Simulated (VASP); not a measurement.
# Band structure of CaCo₂As₂ by spin

CaCo₂As₂ (space group I4/mmm, No. 139), with a = 3.954 Å and c = 10.077 Å. Computed with PBEsol in VASP (9 × 9 × 9 k-points). The cell of 5 atoms carries a moment of 1.26 μB. Zero is the Fermi level, the same for both spins.

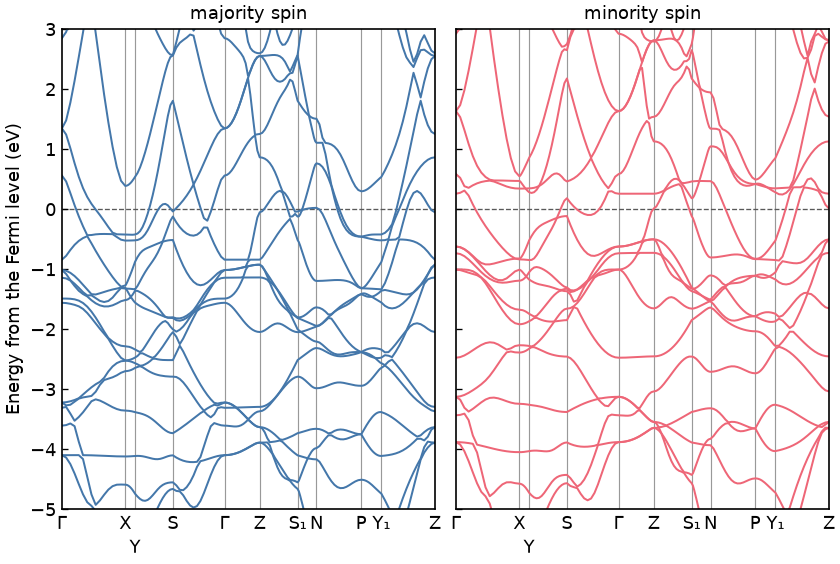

Three majority bands cross the Fermi level. Two minority bands cross the Fermi level. The bands are those of this one magnetic state; whether another order of the moments lies lower isn't tested here. Spin–orbit coupling isn't included.

Measured cost: 3.4 min on 8 MPI ranks of Intel Xeon Platinum 8259CL at 2.50GHz (Skylake/Cascade Lake), shared host (VASP, SCF and bands, PBEsol, spin-polarised, CaCo2As2, 5 atoms, k-mesh 9×9×9, cutoff 400 eV).
